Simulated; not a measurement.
# RbCl: how the settings move a single-point run

Aim: see which settings change the result for RbCl, by how much, and at what cost.

Program: an electronic-structure code. Level of theory: reference: DFT, PBEsol, all-electron PAW with datasets made for the crystal, scalar-relativistic. These are calculated values, not measurements.

1 further run of the same task is left out (set aside as unsound or not needed).

### Step 1. The structure to begin with

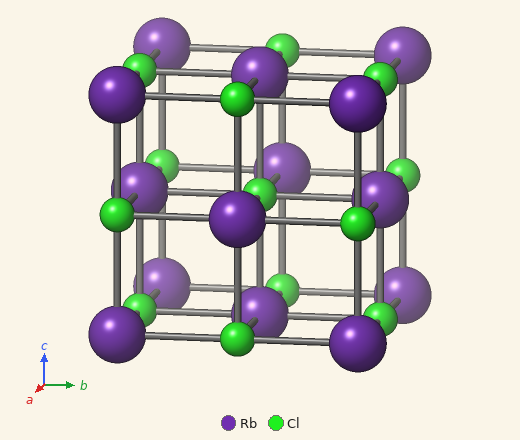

Start, viewed slightly off an axis; rubidium purple, chlorine green. Atoms on the faces are drawn again on the opposite ones. The cell drawn here is the conventional one.

Structure file:

```
CELL_PARAMETERS angstrom
0.00000 3.35225 3.35225
3.35225 0.00000 3.35225
3.35225 3.35225 0.00000
ATOMIC_POSITIONS crystal
Rb 0.00000 0.00000 0.00000
Cl 0.50000 0.50000 0.50000
```

### Step 2. The reference run

Input file input.yaml:

```yaml
crystal:
  lattice:
    - [0.0, 3.3522479449, 3.3522479449]
    - [3.3522479449, 0.0, 3.3522479449]
    - [3.3522479449, 3.3522479449, 0.0]
  atoms:
    - { symbol: Rb, position: [0.0, 0.0, 0.0] }
    - { symbol: Cl, position: [0.5, 0.5, 0.5] }
kpoints:
  mp_grid: { grid: [8, 8, 8] }
scf:
  occupations: { method: fermi_dirac, width: 0.02 }
hamiltonian:
  xc: pbesol
  pseudopotentials: { kind: all_electron, datasets: crystal }
output:
  forces: true
  stress: true
  eigenvalues: true
  efg: { contact_densities: true }
```

Run with:

```bash
$ dft run input.yaml --threads 1 --pin off --max-ram 2048MiB --backend cpu --events-out ev --progress --plain --runs-dir out
```

The main lines of its log:

```text
[...]
Basis set: ecut = 200 eV, 531 PW (Γ), exchange–correlation on 48×48×48 points (8 copies of the dense FFT grid, shifted against one another)
[...]
k-points: 29 of 512
[...]
SCF iter   1: F=—  HF=-93615.845825 eV  |F-HF|=—  |Δ(HF+E_count)|=         —  Δρ=2.45e-2  dr2=1.20e0  ethr=7.51e-3  ⟨swp⟩=3.9  Hψ=1986  notcnv=0
preconditioner: auto → none  [insulator: Δε(μ)=5.513 eV  Ē_g=13.772 eV  σ=0.020 eV  W_gap=1.00  n_scr=14 (ndim 8)  ℏωp=16.0 eV  f_vac=0.000  D(μ)=0.00/eV (n_scr^D=0)  ε∞_Penn≈2.4]
[...]
SCF iter   2: F=—  HF=-93615.486761 eV  |F-HF|=—  |Δ(HF+E_count)|=   3.59e-1  Δρ=1.23e-2  dr2=9.48e-2  ethr=5.84e-4  ⟨swp⟩=2.7  Hψ=1801  notcnv=0  defer=3
[...]
SCF iter   6: F=—  HF=-93615.493880 eV  |F-HF|=—  |Δ(HF+E_count)|=   4.43e-5  Δρ=4.22e-5  dr2=4.59e-7  ethr=4.88e-8  ⟨swp⟩=3.1  Hψ=790  notcnv=0  defer=2
SCF iter   7: F=-93615.493881 eV  HF=-93615.493881 eV  |F-HF|=1.81e-8  |Δ(HF+E_count)|=   1.26e-6  Δρ=5.65e-6  dr2=5.64e-8  ethr=2.87e-9  ⟨swp⟩=3.0  Hψ=708  notcnv=0  defer=2
[...]
SCF converged after 7 iterations
Free energy (F): -93615.493883 eV
[...]
E sigma→0 (E₀):  -93615.493883 eV
[...]
Fermi energy:    3.853653 eV
[...]
  P = ⅓ Tr σ = -0.9992 GPa (-9.992 kbar)
[...]
```

Run time: 2 s. Hardware: 1 thread of INTEL XEON PLATINUM 8581C at 2.30GHz (Emerald Rapids), shared host.

### Step 3. Variant: n_extra_bands 8

Changes to input.yaml since step 2:

```diff
@@ -12,2 +12,3 @@
   occupations: { method: fermi_dirac, width: 0.02 }
+  n_extra_bands: 8
 hamiltonian:
```

Run with:

```bash
$ dft run input.yaml --threads 1 --pin off --max-ram 2048MiB --backend cpu --events-out ev --progress --plain --runs-dir out
```

What it wrote:

```text
hamiltonian.pseudopotentials.datasets: crystal makes datasets for this crystal and solves the spheres of its atoms anew in each pass: cutoff 200.0 eV, the density's 800.0 eV; for an error of 0.50 meV an atom under PBE, 1.0 meV for the cell; an energy difference from a run of another recipe may be off by several times the error for the cell, under r2SCAN by more, where some 0.1 meV an atom stays at smaller errors; Cl in spheres of 1.376 Å, 7 of its electrons in bands; Rb in spheres of 1.376 Å, 9 of its electrons in bands
scf.n_extra_bands = 8 over 8 filled bands (N_el = 16.0): the run solves 16 bands
Rb: output.efg is read without spin–orbit coupling, which moves field gradients at and beside such atoms by some per cent and up to a factor of two; PAW files take it under magnetization.noncollinear and magnetization.spin_orbit
Engine: dft
Pseudopotentials: kind: all_electron
Pseudopotential: Rb, paw, valence charge 9, recommended cutoff 200 eV (normal), Koelling and Harmon's equation, gaussian nucleus
Pseudopotential: Cl, paw, valence charge 7, recommended cutoff 200 eV (normal), Koelling and Harmon's equation, gaussian nucleus
Functional definition: PBEsol
  exchange = pbesol_x
  correlation = pbesol_c
Crystal: 2 atoms, lattice volume = 75.342 Å³
Basis set: ecut = 200 eV, 531 PW (Γ), exchange–correlation on 48×48×48 points (8 copies of the dense FFT grid, shifted against one another)
Bands: 16, of which v1, the nominal top of the filled ones, is band 8 counted from 1 (7 counted from 0)
Symmetry: 48 space group operations
Space group: Fm-3m (ITA 225), of the structure as read, at distance tolerance 4.2e-5 Å
k-points: 29 of 512
Non-local potential: Rb, projectors of the file, l = 0: 2, l = 1: 2, l = 2: 2
Non-local potential: Cl, projectors of the file, l = 0: 1, l = 1: 2
PAW form: soft (Blöchl's): semilocal exchange-correlation on the pseudo side does not see the compensation charge
PAW one-centre angular grid: Rb, 110 points (default); XC on its mesh's 1897 points in the sphere
PAW one-centre angular grid: Cl, 110 points (default); XC on its mesh's 1981 points in the sphere
Initial density: superposition of atomic densities (neutral atoms: chi_scale 0, normalization atom)
Initial wavefunctions: pseudopotential atomic-orbital guess
Functional: x = pbesol(κ = 0.804, μ = 0.12345679012345678), c = pbesol(β = 0.046)
iter 1 solved again at ethr=7.47e-3 eV; its pass at ethr=1.00e-1 eV (dr2=1.20e0 eV) is discarded
SCF iter   1: F=—  HF=-93615.845978 eV  |F-HF|=—  |Δ(HF+E_count)|=         —  Δρ=2.44e-2  dr2=1.20e0  ethr=7.47e-3  ⟨swp⟩=3.3  Hψ=2911  notcnv=0
preconditioner: auto → none  [insulator: Δε(μ)=5.513 eV  Ē_g=15.450 eV  σ=0.020 eV  W_gap=1.00  n_scr=14 (ndim 8)  ℏωp=16.0 eV  f_vac=0.000  D(μ)=0.00/eV (n_scr^D=0)  ε∞_Penn≈2.1]
iter 2 solved again at ethr=5.79e-4 eV; its pass at ethr=7.47e-3 eV (dr2=9.27e-2 eV) is discarded
SCF iter   2: F=—  HF=-93615.486460 eV  |F-HF|=—  |Δ(HF+E_count)|=   3.60e-1  Δρ=1.22e-2  dr2=9.37e-2  ethr=5.79e-4  ⟨swp⟩=2.2  Hψ=2511  notcnv=0  defer=1
SCF iter   3: F=—  HF=-93615.483935 eV  |F-HF|=—  |Δ(HF+E_count)|=   2.53e-3  Δρ=4.52e-3  dr2=1.69e-2  ethr=5.79e-4  ⟨swp⟩=2.9  Hψ=987  notcnv=0  defer=1
SCF iter   4: F=—  HF=-93615.492882 eV  |F-HF|=—  |Δ(HF+E_count)|=   8.95e-3  Δρ=3.47e-4  dr2=1.25e-4  ethr=1.05e-4  ⟨swp⟩=4.5  Hψ=1307  notcnv=0  defer=1
SCF iter   5: F=—  HF=-93615.493837 eV  |F-HF|=—  |Δ(HF+E_count)|=   9.55e-4  Δρ=1.54e-4  dr2=9.00e-6  ethr=7.83e-7  ⟨swp⟩=3.4  Hψ=1348  notcnv=0  defer=3
SCF iter   6: F=—  HF=-93615.493880 eV  |F-HF|=—  |Δ(HF+E_count)|=   4.29e-5  Δρ=4.18e-5  dr2=5.12e-7  ethr=5.62e-8  ⟨swp⟩=3.2  Hψ=899  notcnv=0  defer=1
SCF iter   7: F=-93615.493881 eV  HF=-93615.493881 eV  |F-HF|=6.39e-9  |Δ(HF+E_count)|=   1.13e-6  Δρ=3.48e-6  dr2=2.03e-8  ethr=3.20e-9  ⟨swp⟩=3.2  Hψ=813  notcnv=0  defer=1
SCF 1 converged in 7 iterations: F = -93615.493883 eV  dr2 = 2.03e-8
  Residual-converged pass: ⟨swp⟩=3.0  Hψ=829  notcnv=0  max |occ|·‖R‖ = 5.2e-6 eV (tolerance 5.3e-6 eV)  dr2=2.05e-8  dr2_onsite=4.84e-9  max |Δocc| = 0.0e0
SCF converged after 7 iterations
Free energy (F): -93615.493883 eV
Harris-Foulkes:  -93615.493883 eV  (|F-HF|=6.39e-9)
Internal energy: -93615.493883 eV  (E = F + TS)
E sigma→0 (E₀):  -93615.493883 eV
Past the cutoff: the bands carry plane waves up to 1.75 times it, of which those up to 1.5 times it add -0.000207 eV an atom, each by itself; the spheres take 0.000159 eV an atom off the energy for waves past 1.75 times it
By the cutoff:   a pressure is off by up to 0.005 GPa (1.2 times the spheres' own share and the shells' term, over an atom's volume, and 0.004 GPa: a bound that held against runs at twice the plane waves)
Past the cutoffs: a stress includes 0.0003 GPa for waves and charges beyond them, in addition to the slope of what the spheres take
In the spheres:  the bands' charges fall short by 2.1e-6 e at most (sound up to 1e-3)
Fermi energy:    3.853733 eV
--- Per-component energies (eV) ---
  The terms above E_closure are by the made datasets' own strengths, without shells solved beside the bands.
--- Forces (eV/Å), atoms counted from 1 ---
  atom   1  Rb    -0.00000000    -0.00000000    -0.00000000
  atom   2  Cl     0.00000000     0.00000000    -0.00000000
  max |Σ_I F_I| component: 8.28e-30 eV/Å
--- Stress (GPa, compression-positive) ---
       -0.999344       0.000000       0.000000
        0.000000      -0.999344       0.000000
        0.000000       0.000000      -0.999344
  P = ⅓ Tr σ = -0.9993 GPa (-9.993 kbar)
--- PAW observables at the nuclei: V_zz in 10²¹ V/m², potentials from the cell's mean, atoms counted from 1 ---
  atom   1  Rb V_zz =    -0.000000   η = 0.0000   by run symmetry: forbidden
            electrostatic potential = -5300.629158 V   contact ρ = 361410.857186 e/Å³
  atom   2  Cl V_zz =    -0.000000   η = 0.0000   by run symmetry: forbidden
            electrostatic potential = -1771.553785 V   contact ρ = 24040.888020 e/Å³
--- Band table (eV; the first three rows and the last of 29) ---
  k-point 0: bands = ["-22.5286", "-10.4336", "-6.5823", "-6.5823", "-6.5823", "1.4846", "1.4846", "1.4846", "6.1759", "9.3510", "9.3510", "9.3510", "10.2768", "10.2768"]
  k-point 1: bands = ["-22.5269", "-10.4407", "-6.5841", "-6.5841", "-6.5801", "1.3398", "1.4381", "1.4381", "6.5221", "9.2228", "9.5359", "9.5359", "10.4895", "10.4895"]
  k-point 2: bands = ["-22.5226", "-10.4575", "-6.5882", "-6.5882", "-6.5748", "1.0368", "1.3298", "1.3298", "7.3862", "9.0850", "10.0686", "10.0686", "11.0736", "11.0736"]
  k-point 28: bands = ["-22.5130", "-10.4160", "-6.7314", "-6.7314", "-6.5758", "1.0821", "1.2421", "1.2421", "8.9642", "8.9642", "10.4366", "10.5019", "12.6374", "12.9817"]
```

Wall time 2.7 s (1 thread of INTEL XEON PLATINUM 8581C at 2.30GHz (Emerald Rapids), shared host).

Energy and cycle count are those of the reference, so the change (band count) left the result and the number of cycles as they were.

### Step 4. Side by side

```csv
run,ending,energy change,pressure (GPa),gap (eV),force (eV/Å),cycles,time
reference,converged,0,-1.0,4.69,0.00,7,2 s
1: n_extra_bands 8,converged,0.0 meV/atom,-1.0,4.69,0.00,7,2.7 s
```

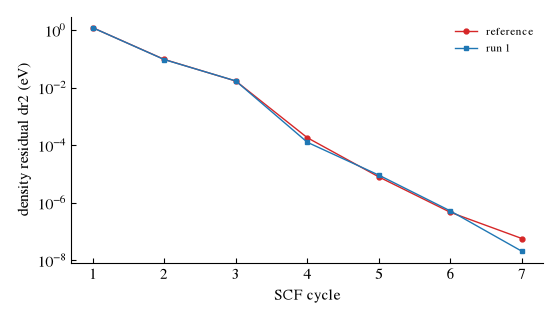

Residual by cycle in the longest SCF loop of each run; runs are numbered as in the table.

What this shows: Energy and cycle count are those of the reference, so the change (band count) left the result and the number of cycles as they were.

The gaps are Kohn-Sham values of a semilocal functional, not quasiparticle or optical gaps. Such gaps usually fall short of the measured ones.
